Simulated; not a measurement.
# Run report: Rh, single-point calculation

The run: single-point calculation of Rh (P6₃/mmc, 2 atoms in the cell). Method and program: DFT PBEsol, scalar-relativistic, plane waves, PAW, PAW set soft_1, no spin polarisation.

The structure derives from a Materials Project entry.

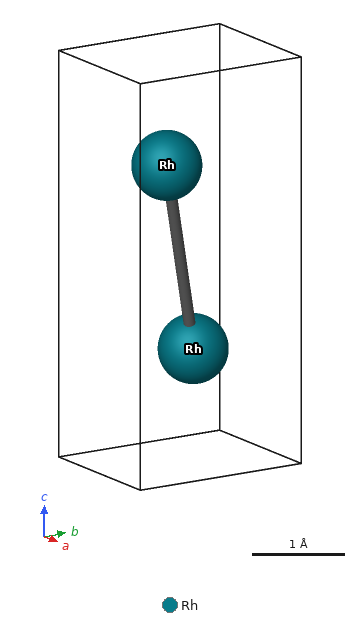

*The structure as given in the input (ball-and-stick view of the cell of the calculation, seen slightly off an axis).*

The input:
```yaml
crystal:
  lattice:
    - [2.6888395124, 0.0, 0.0]
    - [-1.3444197562, 2.3286033244, 0.0]
    - [0.0, 0.0, 4.4737]
  atoms:
    - { symbol: Rh, position: [0.6666666667, 0.3333333333, 0.75] }
    - { symbol: Rh, position: [0.3333333333, 0.6666666667, 0.25] }
basis:
  ecutwfc: 420
kpoints:
  mp_grid: { grid: [18, 18, 10] }
hamiltonian:
  xc: pbesol
  pseudopotentials: { kind: paw, paw: { folder: soft_1 } }
scf:
  occupations: { method: gaussian, width: 0.15 }
output:
  forces: true
  stress: true
  eigenvalues: true
  write_density: true
  write_potential: true
  elf: true
  volumetric_format: npy
```

Run as:
```bash
dft run input.yaml --threads 1 --pin off --max-ram 2048MiB --backend cpu --events-out ev --progress --plain --runs-dir out
```

What the program printed:
```
Warning: [file] the record states the generating functional pbe (its physics header spells it `PBE`), which answers neither for hamiltonian.xc's functional nor for the pbesol family's — results may be inconsistent (PPs are generated against a specific XC)
Engine: dft, aarch64-unknown-linux-gnu
Pseudopotentials: kind: paw
Pseudopotential: Rh, paw, valence charge 17, recommended cutoff 420 eV (normal), [file]
Functional definition: PBEsol
  exchange = pbesol_x
  correlation = pbesol_c
Crystal: 2 atoms, lattice volume = 28.011 Å³
Basis set: ecut = 420 eV, 549 PW (Γ), exchange–correlation on 36×36×60 points (8 copies of the dense FFT grid, shifted against one another)
Bands: 21, of which v1, the nominal top of the filled ones, is band 17 counted from 1 (16 counted from 0)
Symmetry: 24 space group operations
Space group: P63/mmc (ITA 194), of the structure as read, at distance tolerance 3.0e-5 Å
k-points: 222 of 3240
Non-local potential: Rh, projectors of the file, l = 0: 3, l = 1: 2, l = 2: 2, l = 3: 1
PAW form: soft (Blöchl's): semilocal exchange-correlation on the pseudo side does not see the compensation charge
PAW frozen core: Rh, regenerated for the run's functional, and the local potential with it (the file was generated under x = pbe(κ = 0.804, μ = 0.2195149727645171), c = pbe(β = 0.06672455060314922))
PAW one-centre angular grid: Rh, 590 points (default); XC on 64 Gauss nodes
Initial density: superposition of atomic densities (chi_scale 0.1, normalization cell)
Initial wavefunctions: pseudopotential atomic-orbital guess
Functional: x = pbesol(κ = 0.804, μ = 0.12345679012345678), c = pbesol(β = 0.046)
SCF iter   1: F=—  HF=-12678.651998 eV  |F-HF|=—  |Δ(HF+E_count)|=         —  Δρ=1.18e-1  dr2=3.80e0  ethr=3.10e-3  ⟨swp⟩=4.4  Hψ=17334  notcnv=0
preconditioner: auto → Kerker (q_TF=auto, 2.818 Å⁻¹)  [metal: Δε(μ)=0.014 eV  Ē_g=7.469 eV  σ=0.150 eV  W_gap=0.05  n_scr=10 (ndim 8)  ℏωp=29.8 eV  f_vac=0.000  D(μ)=2.97/eV (n_scr^D=36)]
SCF iter   2: F=—  HF=-12677.701576 eV  |F-HF|=—  |Δ(HF+E_count)|=   9.50e-1  Δρ=5.42e-2  dr2=7.84e-1  ethr=3.10e-3  ⟨swp⟩=2.3  Hψ=9448  notcnv=0  defer=3
SCF iter   3: F=—  HF=-12677.478381 eV  |F-HF|=—  |Δ(HF+E_count)|=   2.23e-1  Δρ=1.04e-2  dr2=1.45e-2  ethr=2.31e-3  ⟨swp⟩=2.0  Hψ=7428  notcnv=0  defer=3
SCF iter   4: F=—  HF=-12677.477681 eV  |F-HF|=—  |Δ(HF+E_count)|=   7.00e-4  Δρ=1.15e-3  dr2=2.80e-4  ethr=4.27e-5  ⟨swp⟩=2.0  Hψ=7713  notcnv=0  defer=1
SCF iter   5: F=—  HF=-12677.477675 eV  |F-HF|=—  |Δ(HF+E_count)|=   5.83e-6  Δρ=3.10e-4  dr2=1.57e-5  ethr=8.24e-7  ⟨swp⟩=2.4  Hψ=7853  notcnv=0  defer=1
SCF iter   6: F=—  HF=-12677.477695 eV  |F-HF|=—  |Δ(HF+E_count)|=   1.99e-5  Δρ=6.36e-5  dr2=7.14e-7  ethr=4.62e-8  ⟨swp⟩=2.9  Hψ=8802  notcnv=0  defer=1
SCF iter   7: F=-12677.477694 eV  HF=-12677.477694 eV  |F-HF|=1.72e-8  |Δ(HF+E_count)|=   9.32e-8  Δρ=1.65e-5  dr2=4.93e-8  ethr=2.94e-10  ⟨swp⟩=7.7  Hψ=29008  notcnv=0
SCF 1 converged in 7 iterations: F = -12677.477694 eV  dr2 = 4.93e-8
  greatest PAW one-centre occupation: 0.999 electrons in one spin orbital (limit 2), on the Rh atom at site 1 (counted from 0), in its partial waves of l = 0
```

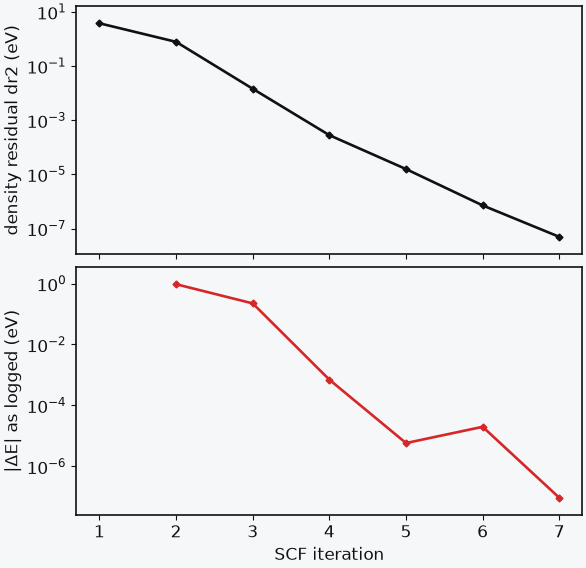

*Convergence of the self-consistent field: density residual dr2 and size of the energy change against the SCF iteration.*

The residual falls at every step.

```
SCF converged after 7 iterations
Free energy (F): -12677.477694 eV
Harris-Foulkes:  -12677.477694 eV  (|F-HF|=1.72e-8)
Internal energy: -12677.439508 eV  (E = F + TS)
E sigma→0 (E₀):  -12677.458601 eV
Entropy (-TS):   -0.038187 eV (-19.093 meV/atom)
Fermi energy:    21.810940 eV
--- Per-component energies (eV) ---
  E_band       = -189.394378
  E_kinetic    = 1072.789249
  E_local      = -2989.345929  (includes V_loc(G=0)·N_el)
  E_nonlocal   = 600.342132
  E_hartree    = 1105.086461
  E_xc         = -400.734907
  E_vxc        = -504.633540  (∫ρ·V_xc dr)
  E_paw        = -7080.098968  (= ΣΔE_a)
  E_vpaw       = -578.713437  (= ΣTr[D̂ρ^β])
  E_aug_tail   = 0.000179  (compensation charges beyond the density's cutoff)
  E_ewald      = -4986.030127
  E_core_change = 0.552401  (= ΣΔE_core)
  E_smearing   = -0.038187  (= −TS)
  E_closure    = 0.000000  (closes the sum)
  Σ components = -12677.477694   (vs F -12677.477694, Δ=0.00e0)
--- Forces (eV/Å), atoms counted from 1 ---
  atom   1  Rh     0.00000000    -0.00000000     0.00000000
  atom   2  Rh     0.00000000     0.00000000     0.00000000
  max |Σ_I F_I| component: 9.25e-18 eV/Å
--- Stress (GPa, compression-positive) ---
       -5.898222      -0.000000       0.000000
        0.000000      -5.898222       0.000000
        0.000000       0.000000     -14.000735
  P = ⅓ Tr σ = -8.5991 GPa (-85.991 kbar)
--- Band table (eV; the first three rows and the last of 222) ---
  k-point 0: bands = ["-57.0086", "-56.9121", "-25.1842", "-24.5946", "-24.5946", "-24.5237", "-24.5083", "-24.5083", "13.8281", "15.7196", "18.5749", "18.8641", "18.8641", "19.3251", "19.3251", "20.1549", "20.1549", "21.9801", "21.9801", "22.2126", "29.8193"]
  k-point 1: bands = ["-57.0063", "-56.9145", "-25.1685", "-24.5925", "-24.5925", "-24.5404", "-24.5104", "-24.5104", "13.9243", "15.7407", "18.5413", "18.8344", "18.8344", "19.2873", "19.2873", "20.2447", "20.2447", "21.8448", "21.9698", "21.9698", "30.3092"]
  k-point 2: bands = ["-56.9995", "-56.9214", "-25.1228", "-24.5885", "-24.5864", "-24.5864", "-24.5166", "-24.5166", "14.2031", "15.7932", "18.4540", "18.7762", "18.7762", "19.1864", "19.1864", "20.4768", "20.4768", "20.9739", "21.9278", "21.9278", "31.5456"]
  k-point 221: bands = ["-56.8755", "-56.8755", "-25.0607", "-25.0607", "-24.9443", "-24.9443", "-24.6523", "-24.6523", "17.1181", "17.1181", "17.6298", "17.6298", "18.7210", "18.7210", "19.9664", "19.9664", "22.0608", "22.0608", "29.3135", "29.3135", "31.3389"]
```

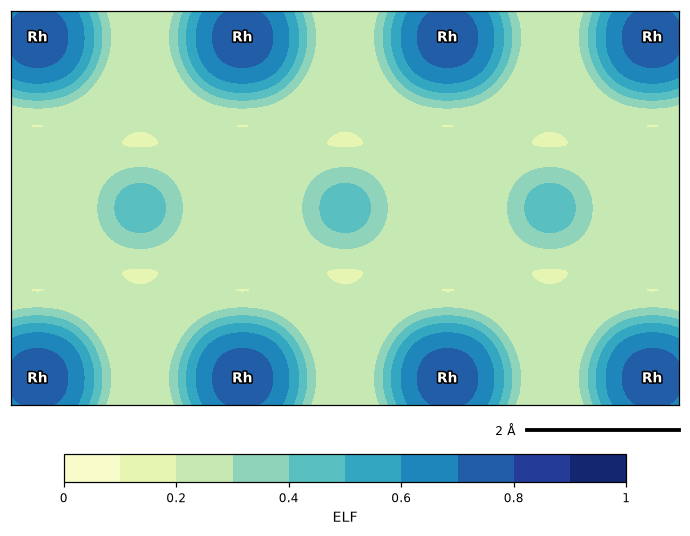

*Electron localisation function on the (100) plane of the conventional cell.*

Rh–Rh (2.69 Å): the ELF is about 0.25 at the midpoint; no localised pair between them. The strong features right at Rh lie inside the PAW spheres (semicore, d or f shells) and say nothing about bonding. In a PAW calculation such maps are meaningful between the atoms, not at the nuclei.

Key numbers:

- outcome: converged
- space group (tolerance 0.01 Å): P6₃/mmc (194)
- electrons treated: 34
- free energy: −12677.4777 eV
- Fermi energy: 21.811 eV
- gap on the k-point mesh: none (metallic)
- pressure: −8.60 GPa
- largest force (length of the vector): under 0.001 eV/Å
- hardware: 1 thread of Arm Neoverse N1, 98 GiB of memory available, shared host
- wall time: 14 s
- peak memory: 0.36 GiB

Notes:

The program warns: the PAW datasets were made with another functional.
